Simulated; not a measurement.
## InP (F-43m) under uniaxial strain along [110]

Aim: how do the optical modes of InP (F-43m) shift and split under this strain?

Calculated with an electronic-structure code; DFT PBE, scalar-relativistic, plane waves, PAW; PAW set soft_1.

The database entry behind the starting cell differs from later determinations by our own check (0.1 to 0.3 % short, probably kX units), so it need not match the best structure at ambient conditions.

## (1) The starting structure

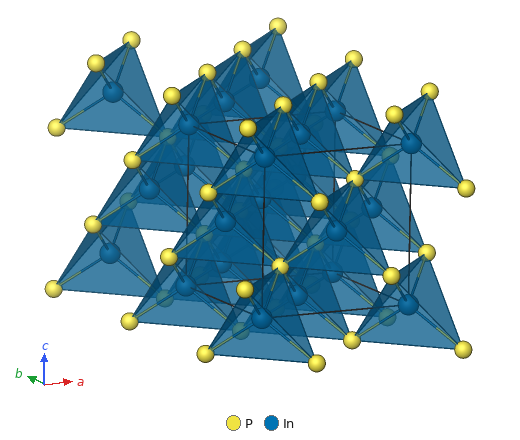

The cell as given, slightly off an axis (phosphorus yellow, indium blue). 1×2×1 cells are drawn. This picture shows the conventional cell, with its axes. Some periodic images of atoms are drawn too.

## (2) Bringing the structure to rest

Harmonic phonons are second derivatives at a point where the forces vanish, and they are wanted at zero stress, so atoms and cell are relaxed first.

File input.yaml:

```yaml
crystal:
  lattice:
    - [0.0, 2.9305, 2.9305]
    - [2.9305, 0.0, 2.9305]
    - [2.9305, 2.9305, 0.0]
  atoms:
    - { symbol: P, position: [0.75, 0.75, 0.75] }
    - { symbol: In, position: [0.0, 0.0, 0.0] }
kpoints:
  mp_grid: { grid: [8, 8, 8] }
hamiltonian:
  xc: pbe
  pseudopotentials: { kind: paw, paw: { folder: soft_1 } }
scf:
  occupations: { method: gaussian, width: 0.02 }
output:
  forces: true
  stress: true
  eigenvalues: true
relax:
  adjacent_minimum: "off"
  f_tol: 0.005
  max_steps: 80
  cell: { stress_tol: 0.05 }
```

Started as:

```bash
$ dft run input.yaml --threads 4 --pin off --max-ram 10240MiB --backend cpu --events-out ev --progress --plain --runs-dir out
```

Numbers of over 12 decimals in the logs are rounded to 6 here.

Output:

```text
Engine: dft, aarch64-unknown-linux-gnu
Pseudopotentials: kind: paw
Pseudopotential: P, paw, valence charge 5, recommended cutoff 420 eV (normal), soft_1/P.paw
Pseudopotential: In, paw, valence charge 13, recommended cutoff 420 eV (normal), soft_1/In.paw
Functional definition: PBE
  parameter kappa = 0.804
  parameter beta = 0.066725
  exchange = pbe_x(kappa = kappa, mu = beta*pi^2/3)
  correlation = pbe_c(beta = beta)
Crystal: 2 atoms, lattice volume = 50.333 Å³
Basis set: ecut = 420 eV, 941 PW (Γ), exchange–correlation on 60×60×60 points (8 copies of the dense FFT grid, shifted against one another)
Bands: 13, of which v1, the nominal top of the filled ones, is band 9 counted from 1 (8 counted from 0)
Symmetry: 24 space group operations
Space group: F-43m (ITA 216), of the structure as read, at distance tolerance 3.7e-5 Å
k-points: 29 of 512 (time reversal used)
Non-local potential: P, projectors of the file, l = 0: 2, l = 1: 2, l = 2: 1
Non-local potential: In, projectors of the file, l = 0: 2, l = 1: 2, l = 2: 2, l = 3: 1
PAW form: soft (Blöchl's): semilocal exchange-correlation on the pseudo side does not see the compensation charge
PAW one-centre angular grid: P, 110 points (default); XC on 64 Gauss nodes
PAW one-centre angular grid: In, 590 points (default); XC on 64 Gauss nodes
Initial density: superposition of atomic densities (chi_scale 0.1, normalization cell, long waves kept (reshape's long-wave potential 0.00 eV rms))
Initial wavefunctions: pseudopotential atomic-orbital guess
Functional: x = pbe(κ = 0.804, μ = 0.219515), c = pbe(β = 0.066725)
SCF iter   1: F=—  HF=-6354.275951 eV  |F-HF|=—  |Δ(HF+E_count)|=         —  Δρ=3.48e-2  dr2=8.78e-1  ethr=3.10e-3  ⟨swp⟩=6.6  Hψ=2636  notcnv=0
preconditioner: auto → none  [insulator: Δε(μ)=0.994 eV  Ē_g=14.497 eV  σ=0.020 eV  W_gap=1.00  n_scr=14 (ndim 8)  ℏωp=22.2 eV  f_vac=0.000  D(μ)=0.00/eV (n_scr^D=0)  ε∞_Penn≈3.3]
SCF iter   2: F=—  HF=-6354.057166 eV  |F-HF|=—  |Δ(HF+E_count)|=   2.19e-1  Δρ=1.59e-2  dr2=8.99e-2  ethr=3.10e-3  ⟨swp⟩=3.2  Hψ=913  notcnv=0
SCF iter   3: F=—  HF=-6354.048763 eV  |F-HF|=—  |Δ(HF+E_count)|=   8.40e-3  Δρ=6.30e-3  dr2=1.45e-2  ethr=4.99e-4  ⟨swp⟩=2.6  Hψ=659  notcnv=0
SCF iter   4: F=—  HF=-6354.048960 eV  |F-HF|=—  |Δ(HF+E_count)|=   1.97e-4  Δρ=1.05e-3  dr2=3.82e-4  ethr=8.06e-5  ⟨swp⟩=3.7  Hψ=781  notcnv=0
SCF iter   5: F=—  HF=-6354.048873 eV  |F-HF|=—  |Δ(HF+E_count)|=   8.62e-5  Δρ=2.35e-4  dr2=1.28e-5  ethr=2.12e-6  ⟨swp⟩=2.0  Hψ=648  notcnv=0
SCF iter   6: F=—  HF=-6354.048884 eV  |F-HF|=—  |Δ(HF+E_count)|=   1.03e-5  Δρ=2.71e-5  dr2=2.54e-7  ethr=7.13e-8  ⟨swp⟩=3.0  Hψ=653  notcnv=0
SCF iter   7: F=-6354.048884 eV  HF=-6354.048884 eV  |F-HF|=7.69e-10  |Δ(HF+E_count)|=   5.42e-8  Δρ=3.08e-6  dr2=4.53e-9  ethr=5.56e-10  ⟨swp⟩=7.5  Hψ=2026  notcnv=0
SCF 1 converged in 7 iterations: F = -6354.048884 eV  dr2 = 4.53e-9
  greatest PAW one-centre occupation: 0.981 electrons in one spin orbital (limit 2), on the In atom at site 1 (counted from 0), in its partial waves of l = 2
relax step   1: F+E_penalty+E_count = -6354.04888379 eV  Δ(F+E_penalty+E_count) = +0.000e0 eV  max|allowed force component| = 2.776e-16 eV/Å  Δτ_max = 0.0000 Å  P = +3.347 GPa  Ω = 50.333 Å³  (7 SCF iters, dr2 threshold 1.00e-7 eV, accepted)
Crystal: 2 atoms, lattice volume = 53.217 Å³
Basis set: ecut = 420 eV, 1037 PW (Γ), exchange–correlation on 60×60×60 points (8 copies of the dense FFT grid, shifted against one another)
Initial density: handed on by an earlier stage of this run
Initial wavefunctions: those handed on with the density
iter 1 solved again at ethr=3.49e-5 eV; its pass at ethr=3.10e-3 eV (dr2=6.27e-3 eV) is discarded
SCF iter   1: F=—  HF=-6354.075152 eV  |F-HF|=—  |Δ(HF+E_count)|=         —  Δρ=2.43e-3  dr2=6.05e-3  ethr=3.49e-5  ⟨swp⟩=2.0  Hψ=2999  notcnv=0
preconditioner: auto → none  [insulator: Δε(μ)=0.392 eV  Ē_g=14.525 eV  σ=0.020 eV  W_gap=1.00  n_scr=14 (ndim 8)  ℏωp=21.6 eV  f_vac=0.030  D(μ)=0.00/eV (n_scr^D=0)  ε∞_Penn≈3.2]
SCF iter   2: F=—  HF=-6354.073850 eV  |F-HF|=—  |Δ(HF+E_count)|=   1.30e-3  Δρ=9.26e-4  dr2=4.96e-4  ethr=3.36e-5  ⟨swp⟩=2.5  Hψ=630  notcnv=0
SCF iter   3: F=—  HF=-6354.073869 eV  |F-HF|=—  |Δ(HF+E_count)|=   1.86e-5  Δρ=3.89e-4  dr2=8.26e-5  ethr=2.76e-6  ⟨swp⟩=3.0  Hψ=655  notcnv=0
SCF iter   4: F=—  HF=-6354.073908 eV  |F-HF|=—  |Δ(HF+E_count)|=   3.96e-5  Δρ=2.00e-4  dr2=2.21e-5  ethr=4.59e-7  ⟨swp⟩=2.9  Hψ=666  notcnv=0
SCF iter   5: F=—  HF=-6354.073914 eV  |F-HF|=—  |Δ(HF+E_count)|=   6.18e-6  Δρ=4.33e-5  dr2=1.04e-6  ethr=1.23e-7  ⟨swp⟩=3.0  Hψ=665  notcnv=0
SCF iter   6: F=-6354.073915 eV  HF=-6354.073915 eV  |F-HF|=1.12e-8  |Δ(HF+E_count)|=   9.20e-7  Δρ=4.30e-6  dr2=1.35e-8  ethr=1.11e-9  ⟨swp⟩=7.9  Hψ=2109  notcnv=0
SCF 2 converged in 6 iterations: F = -6354.073915 eV  dr2 = 1.35e-8
relax step   2: F+E_penalty+E_count = -6354.07391519 eV  Δ(F+E_penalty+E_count) = -2.503e-2 eV  max|allowed force component| = 9.021e-17 eV/Å  Δτ_max = 0.0000 Å  P = -0.340 GPa  Ω = 53.217 Å³  energy of the carried Pulay correction = -3.133e-4 eV  (6 SCF iters, dr2 threshold 2.00e-7 eV, accepted)
Crystal: 2 atoms, lattice volume = 52.937 Å³
iter 1 solved again at ethr=2.65e-7 eV; its pass at ethr=3.10e-3 eV (dr2=4.77e-5 eV) is discarded
SCF iter   1: F=—  HF=-6354.074282 eV  |F-HF|=—  |Δ(HF+E_count)|=         —  Δρ=2.21e-4  dr2=4.90e-5  ethr=2.65e-7  ⟨swp⟩=2.8  Hψ=2809  notcnv=0
preconditioner: auto → none  [insulator: Δε(μ)=0.440 eV  Ē_g=14.529 eV  σ=0.020 eV  W_gap=1.00  n_scr=14 (ndim 8)  ℏωp=21.7 eV  f_vac=0.019  D(μ)=0.00/eV (n_scr^D=0)  ε∞_Penn≈3.2]
SCF iter   2: F=—  HF=-6354.074269 eV  |F-HF|=—  |Δ(HF+E_count)|=   1.26e-5  Δρ=8.45e-5  dr2=4.01e-6  ethr=2.65e-7  ⟨swp⟩=2.0  Hψ=486  notcnv=0
SCF iter   3: F=—  HF=-6354.074269 eV  |F-HF|=—  |Δ(HF+E_count)|=   4.27e-8  Δρ=3.51e-5  dr2=6.46e-7  ethr=2.23e-8  ⟨swp⟩=3.0  Hψ=644  notcnv=0
SCF iter   4: F=-6354.074270 eV  HF=-6354.074270 eV  |F-HF|=1.01e-8  |Δ(HF+E_count)|=   2.70e-7  Δρ=1.81e-5  dr2=1.74e-7  ethr=1.11e-9  ⟨swp⟩=6.1  Hψ=1905  notcnv=0
SCF 3 converged in 4 iterations: F = -6354.074270 eV  dr2 = 1.74e-7
relax step   3: F+E_penalty+E_count = -6354.07426960 eV  Δ(F+E_penalty+E_count) = -3.544e-4 eV  max|allowed force component| = 1.087e-16 eV/Å  Δτ_max = 0.0000 Å  P = -0.030 GPa  Ω = 52.937 Å³  energy of the carried Pulay correction = -2.837e-4 eV  (4 SCF iters, dr2 threshold 2.00e-7 eV, accepted)
Initial wavefunctions: pseudopotential atomic-orbital guess (no wavefunctions were taken with the density)
iter 1 solved again at ethr=9.75e-7 eV; its pass at ethr=3.10e-3 eV (dr2=1.75e-4 eV) is discarded
SCF iter   1: F=—  HF=-6354.074318 eV  |F-HF|=—  |Δ(HF+E_count)|=         —  Δρ=1.42e-4  dr2=5.97e-7  ethr=9.75e-7  ⟨swp⟩=3.5  Hψ=3805  notcnv=0
eigensolver tolerance schedule: the retry pair's looser diagonalisation over-reported the residual by 292.92 of it (diagonalisation noise at 0.10 of the residual, at the tolerance the schedule requests for it); recorded, not acted on — ethr = c·dr2/N_el stays at c = 1.0e-1
preconditioner: auto → none  [insulator: Δε(μ)=0.438 eV  Ē_g=14.530 eV  σ=0.020 eV  W_gap=1.00  n_scr=14 (ndim 8)  ℏωp=21.7 eV  f_vac=0.020  D(μ)=0.00/eV (n_scr^D=0)  ε∞_Penn≈3.2]
SCF iter   2: F=—  HF=-6354.074504 eV  |F-HF|=—  |Δ(HF+E_count)|=   1.86e-4  Δρ=7.10e-5  dr2=1.47e-7  ethr=3.32e-9  ⟨swp⟩=2.6  Hψ=657  notcnv=0
SCF iter   3: F=—  HF=-6354.074568 eV  |F-HF|=—  |Δ(HF+E_count)|=   6.35e-5  Δρ=9.93e-6  dr2=2.34e-8  ethr=8.14e-10  ⟨swp⟩=2.6  Hψ=582  notcnv=0
SCF iter   4: F=—  HF=-6354.074569 eV  |F-HF|=—  |Δ(HF+E_count)|=   9.06e-7  Δρ=2.40e-6  dr2=6.64e-10  ethr=1.30e-10  ⟨swp⟩=2.0  Hψ=638  notcnv=0
SCF iter   5: F=—  HF=-6354.074569 eV  |F-HF|=—  |Δ(HF+E_count)|=   5.42e-8  Δρ=3.13e-7  dr2=2.02e-11  ethr=3.69e-12  ⟨swp⟩=2.6  Hψ=554  notcnv=0
SCF iter   6: F=-6354.074569 eV  HF=-6354.074569 eV  |F-HF|=2.00e-11  |Δ(HF+E_count)|=  2.17e-10  Δρ=6.17e-8  dr2=8.55e-13  ethr=1.00e-12  ⟨swp⟩=7.0  Hψ=1937  notcnv=0
SCF 4 converged in 6 iterations: F = -6354.074569 eV  dr2 = 8.55e-13
relax step   4: F+E_penalty+E_count = -6354.07456885 eV  Δ(F+E_penalty+E_count) = -2.992e-4 eV  max|allowed force component| = 7.980e-17 eV/Å  Δτ_max = 0.0000 Å  P = -0.029 GPa  Ω = 52.937 Å³  stress off target by 2.94e-2 GPa  SCF on the basis re-selected at this cell (its energy is not comparable with the rows above)  (6 SCF iters)
basis re-selected at this cell: Δ(F+E_penalty+E_count) = -2.992e-4 eV, ΔP = +0.001 GPa vs the last step (what re-selecting the basis moved, of the pressure what is left beyond the Pulay correction that the steps carried, after the strain that the cell walked since its last selection, with what the two solves' SCF thresholds leave and, on support functions, any second-order correction that the steps lacked; it is no m [...]
SCF converged after 6 iterations
Free energy (F): -6354.074569 eV
Harris-Foulkes:  -6354.074569 eV  (|F-HF|=2.00e-11)
Internal energy: -6354.074569 eV  (E = F + TS)
E sigma→0 (E₀):  -6354.074569 eV
Fermi energy:    6.625784 eV
--- Per-component energies (eV) ---
  E_band       = -60.661920
  E_kinetic    = 286.147806
  E_local      = -1361.332291  (includes V_loc(G=0)·N_el)
  E_nonlocal   = 359.524461
  E_hartree    = 545.126983
  E_xc         = -214.821109
  E_vxc        = -149.115775  (∫ρ·V_xc dr)
  E_paw        = -4768.362476  (= ΣΔE_a)
  E_vpaw       = -286.140236  (= ΣTr[D̂ρ^β])
  E_aug_tail   = 0.000141  (compensation charges beyond the density's cutoff)
  E_ewald      = -1200.358084
  E_smearing   = -0.000000  (= −TS)
  E_closure    = 0.000000  (closes the sum)
  Σ components = -6354.074569   (vs F -6354.074569, Δ=0.00e0)
--- Forces (eV/Å), atoms counted from 1 ---
  atom   1  P      0.00000000    -0.00000000    -0.00000000
  atom   2  In     0.00000000     0.00000000     0.00000000
  max |Σ_I F_I| component: 1.09e-16 eV/Å
--- Stress (GPa, compression-positive) ---
       -0.029426       0.000000       0.000000
        0.000000      -0.029426       0.000000
        0.000000       0.000000      -0.029426
  P = ⅓ Tr σ = -0.0294 GPa (-0.294 kbar)
--- Band table (eV; the first three rows and the last of 29) ---
  k-point 0: bands = [... 5 lower, -4.7773, 6.4061, 6.4061, 6.4061, 6.8445, 10.4920, 10.4920, 10.4920]
  k-point 1: bands = [... 5 lower, -4.6129, 4.8554, 6.2356, 6.2356, 7.8624, 10.6054, 10.7516, 10.7516]
  k-point 2: bands = [... 5 lower, -4.1550, 3.0589, 5.8922, 5.8922, 8.0567, 11.1591, 11.1591, 11.5835]
  k-point 28: bands = [... 5 lower, -2.5541, 1.0086, 3.6598, 3.7152, 10.5792, 10.6910, 11.8468, 12.6113]
--- Relaxed structure (3 steps of the walk, 3 accepted, 1 SCFs on fresh bases) ---
  F+E_penalty+E_count = -6354.07456885 eV   max|allowed force component| = 7.980e-17 eV/Å   (the final SCF, on the basis selected at the relaxed cell)
  cell:  # Å, volume = 52.9369 Å³
    - [0, 2.980182, 2.980182]
    - [2.980182, 0, 2.980182]
    - [2.980182, 2.980182, 0]
  atoms:
    - { symbol: P, position: [0.750000, 0.750000, 0.750000] }
    - { symbol: In, position: [0, 0, 0] }
```

It took 3.4 s on 4 threads of Arm Neoverse V1, shared host; peak memory 0.33 GiB.

The steps of the relaxation:

```csv
step,energy less that of the first step (eV),largest force component (eV/Å),pressure (GPa),volume (Å³)
1,0.0000,0.0000,3.35,50.33
2,-0.0250,0.0000,-0.34,53.22
3,-0.0254,0.0000,-0.03,52.94
4*,-0.0257,0.0000,-0.03,52.94
```

Relaxation steps marked * repeat the geometry before them on a plane-wave basis chosen anew for their cell, so energy and pressure can jump there.

The run keeps the 24 symmetry operations that it works with, so distortions that break them were not tested.

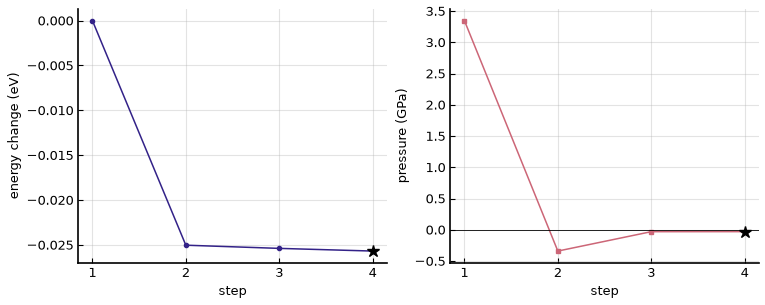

Energy and pressure along the relaxation. Stars mark steps on a basis chosen anew.

```
conventional cell, symmetrised  before  after  change
                         a (Å)   5.861  5.960  +1.7 %
                         b (Å)   5.861  5.960  +1.7 %
                         c (Å)   5.861  5.960  +1.7 %
              volume (Å³/atom)   25.17  26.47  +5.2 %
```

Final coordinates:

```xyz
2
Lattice="0.0000 2.9802 2.9802 2.9802 0.0000 2.9802 2.9802 2.9802 0.0000" Properties=species:S:1:pos:R:3 pbc="T T T"
P     4.4703    4.4703    4.4703
In    0.0000    0.0000    0.0000
```

This step gave:

```
pressure          : -0.02943 GPa
gap on the k-mesh : 0.4384 eV
volume per atom   : 26.47 Å³
```

In this step the volume went from 25.17 to 26.47 Å³/atom.

## (3) Bringing the structure to rest

The relaxation is repeated from its end, on the mesh and smearing that suit the cell and gap now reached.

input.yaml, the sections that differ from step 2:

```yaml
crystal:
  lattice:
    - [0.0, 2.9801820651, 2.9801820651]
    - [2.9801820651, 0.0, 2.9801820651]
    - [2.9801820651, 2.9801820651, 0.0]
  atoms:
    - { symbol: P, position: [0.75, 0.75, 0.75] }
    - { symbol: In, position: [0.0, 0.0, 0.0] }
kpoints:
  mp_grid: { grid: [10, 10, 10] }
# hamiltonian, scf, output, relax: as in step 2
```

Output:

```text
[...]
Crystal: 2 atoms, lattice volume = 52.937 Å³
Basis set: ecut = 420 eV, 1037 PW (Γ), exchange–correlation on 60×60×60 points (8 copies of the dense FFT grid, shifted against one another)
Bands: 13, of which v1, the nominal top of the filled ones, is band 9 counted from 1 (8 counted from 0)
Symmetry: 24 space group operations
[...]
k-points: 47 of 1000 (time reversal used)
[...]
k-point 46: bands = [... 5 lower, -2.5617, 0.9935, 3.7105, 3.7582, 10.1940, 10.2894, 12.4180, 12.9361]
--- Relaxed structure (1 steps of the walk, 1 accepted, 1 SCFs on fresh bases) ---
[...]
cell:  # Å, volume = 52.9369 Å³
    - [0.0, 2.9801820651, 2.9801820651]
    - [2.9801820651, 0.0, 2.9801820651]
    - [2.9801820651, 2.9801820651, 0.0]
  atoms:
    - { symbol: P, position: [0.75, 0.75, 0.75] }
    - { symbol: In, position: [0.0, 0.0, 0.0] }
[key lines of the parts left out:]
SCF converged after 5 iterations
Free energy (F): -6354.076372 eV
Fermi energy:    6.624723 eV
P = ⅓ Tr σ = -0.0206 GPa (-0.206 kbar)
```

It took 2.9 s on 4 threads; peak memory 0.35 GiB.

Little changed from the start: no atom moved by 0.005 Å and no cell edge by 0.1 %.

Numbers from this step:

- pressure: -0.02058 GPa
- gap on the k-mesh: 0.4389 eV

In this step the volume went from 26.47 to 26.47 Å³/atom.

## (4) Tight relaxation

A first tight relaxation and response on 12×12×12 k points, not shown, drew a warning on the mesh, so the tight relaxation is repeated on 20×20×20 points.

input.yaml, the sections that differ from step 3:

```yaml
crystal:
  lattice:
    - [0.0, 2.9798598427, 2.9798598427]
    - [2.9798598427, 0.0, 2.9798598427]
    - [2.9798598427, 2.9798598427, 0.0]
  atoms:
    - { symbol: P, position: [0.75, 0.75, 0.75] }
    - { symbol: In, position: [0.0, 0.0, 0.0] }
kpoints:
  mp_grid: { grid: [20, 20, 20] }
scf:
  occupations: { method: fixed }
relax:
  adjacent_minimum: "off"
  f_tol: 0.001
  max_steps: 60
  cell: { stress_tol: 0.01 }
# hamiltonian, output: as in step 3
```

Output:

```text
[...]
Crystal: 2 atoms, lattice volume = 52.920 Å³
Basis set: ecut = 420 eV, 1037 PW (Γ), exchange–correlation on 60×60×60 points (8 copies of the dense FFT grid, shifted against one another)
Bands: 13, of which v1, the nominal top of the filled ones, is band 9 counted from 1 (8 counted from 0)
Symmetry: 24 space group operations
[...]
k-points: 256 of 8000 (time reversal used)
[...]
k-point 255: bands = [... 5 lower, -2.5529, 1.0107, 3.6611, 3.7166, 10.5832, 10.6938, 11.8510, 12.6142]
--- Relaxed structure (1 steps of the walk, 1 accepted, 1 SCFs on fresh bases) ---
[...]
cell:  # Å, volume = 52.9197 Å³
    - [0.0, 2.9798598427, 2.9798598427]
    - [2.9798598427, 0.0, 2.9798598427]
    - [2.9798598427, 2.9798598427, 0.0]
  atoms:
    - { symbol: P, position: [0.75, 0.75, 0.75] }
    - { symbol: In, position: [0.0, 0.0, 0.0] }
[key lines of the parts left out:]
SCF converged after 5 iterations
Free energy (F): -6354.076963 eV
Fermi energy:    6.408156 eV
P = ⅓ Tr σ = 0.0068 GPa (0.068 kbar)
```

The job ended after 12 s (4 threads; peak memory 0.52 GiB).

Little changed from the start: no atom moved by 0.005 Å and no cell edge by 0.1 %.

This step gave:

* pressure: 0.006788 GPa
* gap on the k-mesh: 0.4409 eV
* volume per atom: 26.46 Å³

The forces vanish by symmetry and the pressure is 0.007 GPa, within the tolerances set. The cell now holds 26.46 Å³/atom.

(Continued in part 2 of 3.)

[Logs are printed without paths, hosts, clocks, repeated set-up lines and the standing remarks that a program may print on its own settings, such as how far it seeks lower states.]

[Hosts, paths, dates, database ids (printed as entryN), source tags and the programs' standing remarks are cut or masked in the printed files.]
